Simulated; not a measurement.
# Neighbours in Cd, shell by shell

Cd (space group R3̄m, No. 166), a = 3.211 Å and c = 7.088 Å. This is the relaxed structure, by PBEsol.

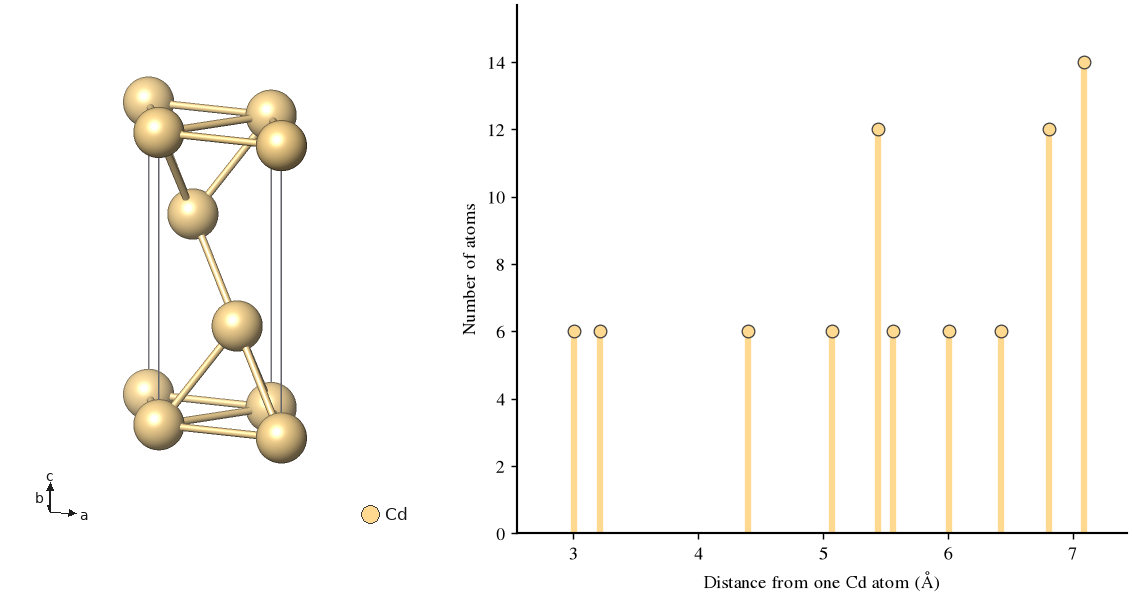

Counting outward from one Cd, the atoms come in shells: 6 Cd at 3.00 Å, 6 Cd at 3.21 Å, 6 Cd at 4.40 Å and 6 Cd at 5.08 Å. These are the distances at which a pair distribution function of the crystal peaks.

| distance (Å) | element | atoms |
| --- | --- | --- |
| 3.003 | Cd | 6 |
| 3.211 | Cd | 6 |
| 4.397 | Cd | 6 |
| 5.076 | Cd | 6 |
| 5.444 | Cd | 12 |
| 5.562 | Cd | 6 |
| 6.006 | Cd | 6 |
| 6.422 | Cd | 6 |
| 6.811 | Cd | 12 |
| 7.089 | Cd | 14 |

Cd normally takes another structure (P6₃/mmc).

The underlying crystal structure is not the ambient form of Cd, or its cell was measured under non-ambient conditions.

The run (cell relaxation, PBEsol, Cd, 1 atom, k-mesh 15×15×15, cutoff 420 eV) took 10 s on 4 threads of Intel Xeon Platinum 8488C (Sapphire Rapids), shared host.
